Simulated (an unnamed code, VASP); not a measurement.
# PIr2: VASP beside the unnamed code

Wanted: the spread between two codes on one cell, functional and k mesh.

Calculated with the unnamed code; plane waves, with VASP 6.6.1 beside it; relaxation of cell and atoms at PBEsol, spin-orbit coupling.

The database entry behind the starting cell differs from later determinations by our own check (0.1 to 0.3 % short, probably kX units), so it need not match the best structure at ambient conditions.

## (1) Starting point

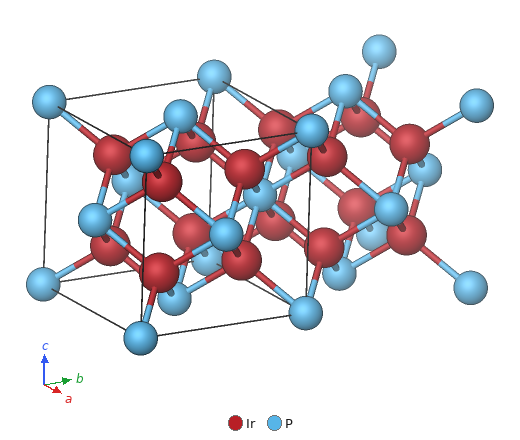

Start, viewed slightly off an axis; iridium red, phosphorus blue. 1×2×1 cells are drawn. This picture shows the conventional cell, with its axes. Some periodic images of atoms are drawn too.

Structure file:

```xyz
3
Lattice="0.0000 2.7675 2.7675 2.7675 0.0000 2.7675 2.7675 2.7675 0.0000" Properties=species:S:1:pos:R:3 pbc="T T T"
Ir    4.1513    4.1513    4.1513
Ir    1.3838    1.3838    1.3838
P     0.0000    0.0000    0.0000
```

## (2) VASP: relaxation of cell and atoms, PBEsol, spin-orbit coupling

The relaxed volume is the usual yardstick between codes: its relative difference is about their pressure difference at one cell divided by the bulk modulus.

Lines of VASP's logs that name or quote its potential files are left out.

Input file INCAR:

```
SYSTEM = PIr2
PREC = Accurate
ENCUT = 450
EDIFF = 1E-06
NELM = 100
ISMEAR = 1
SIGMA = 0.1
LREAL = .FALSE.
ALGO = Normal
GGA = PS
LNONCOLLINEAR = .TRUE.
MAGMOM = 0 0 0 0 0 0 0 0 0
NBANDS = 34
GGA_COMPAT = .FALSE.
LASPH = .TRUE.
LSORBIT = .TRUE.
LMAXMIX = 4
LORBIT = 11
LWAVE = .FALSE.
LCHARG = .FALSE.
KPAR = 2
IBRION = 2
NSW = 50
ISIF = 3
EDIFFG = -0.01
```

Input file POSCAR:

```
PIr2
1.0
    0.0000000000      2.7675000000      2.7675000000
    2.7675000000      0.0000000000      2.7675000000
    2.7675000000      2.7675000000      0.0000000000
Ir P
2 1
Direct
    0.7500000000      0.7500000000      0.7500000000
    0.2500000000      0.2500000000      0.2500000000
    0.0000000000      0.0000000000      0.0000000000
```

Input file KPOINTS:

```
Automatic mesh
0
Gamma
8 8 8
0 0 0
```

The projector-augmented-wave data sets are Ir and P (PBE family, release 64).

Command:

```
$ mpirun -np 2 vasp_ncl
```

Numbers of over 12 decimals in the logs are rounded to 6 here.

The program printed:

```text
[banner, memory and clock lines left out]
running    2 mpi-ranks, on    1 nodes
 distrk:  each k-point on    1 cores,    2 groups
 distr:  one band on    1 cores,    1 groups

 POSCAR found type information on POSCAR IrP
 POSCAR found :  2 types and       3 ions
|                                                                             |
|               ----> ADVICE to this user running VASP <----                  |
|                                                                             |
|     You enforced a specific xc type in the INCAR file but a different       |
|     [... a line on the potential file left out ...]
|     I HOPE YOU KNOW WHAT YOU ARE DOING!                                     |
|                                                                             |

 LDA part: xc-table for (Slater+PW92), standard interpolation
 POSCAR, INCAR and KPOINTS ok, starting setup
 FFT: planning ... GRIDC
 FFT: planning ... GRID_SOFT
 FFT: planning ... GRID
 WAVECAR not read
 entering main loop
       N       E                     dE             d eps       ncg     rms          rms(c)
DAV:   1     0.199564435327E+03    0.19956E+03   -0.90922E+03  1972   0.116E+03
DAV:   2    -0.154700938273E+02   -0.21503E+03   -0.19956E+03  1978   0.369E+02
DAV:   3    -0.280718796362E+02   -0.12602E+02   -0.11908E+02  2488   0.929E+01
DAV:   4    -0.285234391911E+02   -0.45156E+00   -0.44837E+00  2482   0.174E+01
DAV:   5    -0.285397875444E+02   -0.16348E-01   -0.16323E-01  2586   0.311E+00    0.279E+01
DAV:   6    -0.275134862521E+02    0.10263E+01   -0.26578E+00  2882   0.193E+01    0.124E+01
DAV:   7    -0.274163833215E+02    0.97103E-01   -0.12414E-01  2420   0.302E+00    0.708E+00
DAV:   8    -0.273918436547E+02    0.24540E-01   -0.13512E-02  2390   0.710E-01    0.268E+00
DAV:   9    -0.273859921903E+02    0.58515E-02   -0.39831E-03  2346   0.425E-01    0.455E-01
DAV:  10    -0.273859234794E+02    0.68711E-04   -0.88539E-04  2232   0.199E-01    0.166E-01
DAV:  11    -0.273858686838E+02    0.54796E-04   -0.13273E-04  2446   0.157E-01    0.319E-02
DAV:  12    -0.273858647113E+02    0.39725E-05   -0.24350E-05  2342   0.359E-02    0.160E-02
DAV:  13    -0.273858648433E+02   -0.13201E-06   -0.75273E-07  1914   0.762E-03
   1 F= -.27385865E+02 E0= -.27386546E+02  d E =-.273859E+02  mag=    -0.0000     0.0000    -0.0000
 curvature:   0.00 expect dE= 0.000E+00 dE for cont linesearch  0.000E+00
 trial: gam= 0.00000 g(F)=  0.152E-50 g(S)=  0.487E-02 ort = 0.000E+00 (trialstep = 0.100E+01)
 search vector abs. value=  0.487E-02
 bond charge predicted
       N       E                     dE             d eps       ncg     rms          rms(c)
DAV:   1    -0.274116340574E+02   -0.25769E-01   -0.86240E-01  2066   0.120E+01    0.167E+00
DAV:   2    -0.273835139679E+02    0.28120E-01   -0.72713E-02  2278   0.362E+00    0.112E+00
DAV:   3    -0.273819578285E+02    0.15561E-02   -0.39435E-03  2340   0.515E-01    0.540E-01
DAV:   4    -0.273814682669E+02    0.48956E-03   -0.55800E-04  2128   0.143E-01    0.186E-01
DAV:   5    -0.273813683653E+02    0.99902E-04   -0.33500E-04  2298   0.117E-01    0.586E-02
DAV:   6    -0.273813712070E+02   -0.28417E-05   -0.28780E-05  2324   0.431E-02    0.228E-02
DAV:   7    -0.273813713541E+02   -0.14711E-06   -0.73819E-06  2396   0.330E-02
   2 F= -.27381371E+02 E0= -.27382046E+02  d E =0.449349E-02  mag=     0.0000    -0.0000     0.0000
 trial-energy change:    0.004493  1 .order    0.004320   -0.004869    0.013508
 step:   0.2542(harm=  0.2649)  dis= 0.00000  next Energy=   -27.386481 (dE=-0.616E-03)
 bond charge predicted
       N       E                     dE             d eps       ncg     rms          rms(c)
DAV:   1    -0.274031065696E+02   -0.21735E-01   -0.48102E-01  2066   0.900E+00    0.131E+00
DAV:   2    -0.273876817418E+02    0.15425E-01   -0.38765E-02  2250   0.263E+00    0.780E-01
DAV:   3    -0.273867682570E+02    0.91348E-03   -0.22845E-03  2432   0.402E-01    0.389E-01
DAV:   4    -0.273865215655E+02    0.24669E-03   -0.27500E-04  2122   0.102E-01    0.117E-01
DAV:   5    -0.273864743995E+02    0.47166E-04   -0.16944E-04  2222   0.799E-02    0.403E-02
DAV:   6    -0.273864792813E+02   -0.48818E-05   -0.14916E-05  2426   0.330E-02    0.167E-02
DAV:   7    -0.273864805571E+02   -0.12757E-05   -0.49411E-06  2402   0.261E-02    0.618E-03
DAV:   8    -0.273864808017E+02   -0.24459E-06   -0.33712E-07  1204   0.708E-03
   3 F= -.27386481E+02 E0= -.27387161E+02  d E =-.615958E-03  mag=     0.0000    -0.0000    -0.0000
 curvature:  -0.13 expect dE=-0.273E-07 dE for cont linesearch -0.273E-07
 trial: gam=-0.00646 g(F)=  0.162E-48 g(S)=  0.206E-06 ort = 0.317E-04 (trialstep = 0.851E+00)
 search vector abs. value=  0.109E-09
 reached required accuracy - stopping structural energy minimisation
```

From OUTCAR (step 2):

```text
ion  position               nearest neighbor table
   1  0.750  0.750  0.750-   3 2.40   3 2.40   3 2.40   3 2.40   2 2.77   2 2.77   2 2.77   2 2.77
                             2 2.77   2 2.77
   2  0.250  0.250  0.250-   3 2.40   3 2.40   3 2.40   3 2.40   1 2.77   1 2.77   1 2.77   1 2.77
                             1 2.77   1 2.77
   3  0.000  0.000  0.000-   1 2.40   1 2.40   1 2.40   1 2.40   2 2.40   2 2.40   2 2.40   2 2.40

  LATTYP: Found a face centered cubic cell.
 ALAT       =     5.5350000000

 Subroutine GETGRP returns: Found 48 space group operations
 (whereof 48 operations were pure point group operations)

The static configuration has the point symmetry O_h .

 Found     29 irreducible k-points:

   k-points           NKPTS =     29   k-points in BZ     NKDIM =     29   number of bands    NBANDS=     34

   dimension x,y,z NGX =    28 NGY =   28 NGZ =   28
   dimension x,y,z NGXF=    56 NGYF=   56 NGZF=   56

   ENCUT  =  450.0 eV  33.07 Ry    5.75 a.u.   6.77  6.77  6.77*2*pi/ulx,y,z

   NELECT =      23.0000    total number of electrons

 k-points in reciprocal lattice and weights: Automatic mesh
   0.00000000  0.00000000  0.00000000       0.002
   0.12500000  0.00000000  0.00000000       0.016
   0.25000000  0.00000000  0.00000000       0.016
   0.37500000  0.00000000  0.00000000       0.016
   0.50000000  0.00000000  0.00000000       0.008
   0.12500000  0.12500000  0.00000000       0.012
   0.25000000  0.12500000  0.00000000       0.047
   0.37500000  0.12500000  0.00000000       0.047
   0.50000000  0.12500000  0.00000000       0.047
[...]
-0.37500000  0.50000000  0.12500000       0.023
  -0.25000000  0.50000000  0.25000000       0.012

 average (electrostatic) potential at core
       1 -48.4465       2 -48.4465       3 -80.1437

 E-fermi :   9.7615

 k-point     1 :       0.0000    0.0000    0.0000
  band No.  band energies     occupation
    ...
     14       8.9963      1.00000
     15       8.9963      1.00000
     16       8.9963      1.00000
     17       9.6856      0.97873
     18       9.6856      0.97873
     19      10.1934     -0.00000
     20      10.1934     -0.00000
     21      11.2921     -0.00000
     22      11.2921     -0.00000
     23      11.2921     -0.00000
    ...

 k-point     2 :       0.1250    0.0000    0.0000
  band No.  band energies     occupation
    ...
     14       8.6394      1.00000
     15       8.7809      1.00000
     16       8.7809      1.00000
     17       9.2000      1.00000
     18       9.2000      1.00000
     19      10.4254     -0.00000
     20      10.4254     -0.00000
     21      10.6714     -0.00000
     22      10.6714     -0.00000
     23      10.7404     -0.00000
    ...

 k-point     3 :       0.2500    0.0000    0.0000
  band No.  band energies     occupation
    ...
     18       8.1820      1.00000
     19       9.2860      1.00000
     20       9.2860      1.00000
     21       9.4257      1.00001
     22       9.4257      1.00001
     23      10.3310     -0.00000
     24      10.3310     -0.00000
     25      11.9309      0.00000
     26      11.9309      0.00000
     27      13.9248      0.00000
    ...

  Total        0.0020660      0.0020660      0.0020660     -0.0000000     -0.0000000     -0.0000000
  in kB        0.0777784      0.0777784      0.0777784     -0.0000000     -0.0000000     -0.0000000
  external PRESSURE =       0.0777784 kB  Pullay stress =       0.0000000 kB

  energy-cutoff  :      450.00
  volume of cell :       42.56
      direct lattice vectors                 reciprocal lattice vectors
     0.000000000  2.771093798  2.771093798    -0.180434167  0.180434167  0.180434167
     2.771093798  0.000000000  2.771093798     0.180434167 -0.180434167  0.180434167
     2.771093798  2.771093798  0.000000000     0.180434167  0.180434167 -0.180434167

 POSITION                                       TOTAL-FORCE (eV/Angst)
 -----------------------------------------------------------------------------------
      4.15664      4.15664      4.15664         0.000000      0.000000      0.000000
      1.38555      1.38555      1.38555        -0.000000     -0.000000     -0.000000
      0.00000      0.00000      0.00000        -0.000000      0.000000      0.000000
 -----------------------------------------------------------------------------------
    total drift:                                0.000000     -0.000000     -0.000000

  FREE ENERGIE OF THE ION-ELECTRON SYSTEM (eV)
  ---------------------------------------------------
  free  energy   TOTEN  =       -27.3864808017 eV

  energy  without entropy=      -27.3885209893  energy(sigma->0) =      -27.38716086

 reached required accuracy - stopping structural energy minimisation

 Spin-Orbit-Coupling matrix elements
 Ion:    1  E_soc:     -0.6845942
 Ion:    2  E_soc:     -0.6845942
 Ion:    3  E_soc:     -0.0021022

 total charge
# of ion       s       p       d       tot
------------------------------------------
    1        0.631   0.715   7.252   8.597
    2        0.631   0.715   7.252   8.597
    3        0.947   1.393   0.000   2.340
--------------------------------------------------
tot          2.209   2.823  14.503  19.535

 magnetization (x)
# of ion       s       p       d       tot
------------------------------------------
    1       -0.000   0.000   0.000  -0.000
    2       -0.000   0.000   0.000  -0.000
    3        0.000  -0.000   0.000  -0.000
--------------------------------------------------
tot         -0.000   0.000   0.000  -0.000

 magnetization (y)
# of ion       s       p       d       tot
------------------------------------------
    1        0.000   0.000   0.000   0.000
    2        0.000   0.000   0.000   0.000
    3        0.000   0.000   0.000   0.000
--------------------------------------------------
tot          0.000   0.000   0.000   0.000

 magnetization (z)
# of ion       s       p       d       tot
------------------------------------------
    1       -0.000   0.000   0.000  -0.000
    2       -0.000   0.000   0.000  -0.000
    3        0.000   0.000   0.000   0.000
--------------------------------------------------
tot         -0.000   0.000   0.000  -0.000

[... 3 further parts left out ...]
```

CONTCAR:

```
PIr2
   1.00000000000000
     0.0000000000000000    2.7710937975347045    2.7710937975347045
     2.7710937975347045    0.0000000000000000    2.7710937975347045
     2.7710937975347045    2.7710937975347045    0.0000000000000000
  Ir              P
     2     1
Direct
     0.7500000000000000    0.7500000000000000    0.7500000000000000
     0.2500000000000000    0.2500000000000000    0.2500000000000000
     0.0000000000000000    0.0000000000000000    0.0000000000000000
```

[end of part 1 of 2]

[Lines on the potential files, build, host, timing and source positions are cut from VASP's logs without a mark.]

[Logs are printed without paths, hosts, clocks, repeated set-up lines and the standing remarks that a program may print on its own settings, such as how far it seeks lower states.]

[Hosts, paths, dates, database ids (printed as entryN), source tags and the programs' standing remarks are cut or masked in the printed files.]
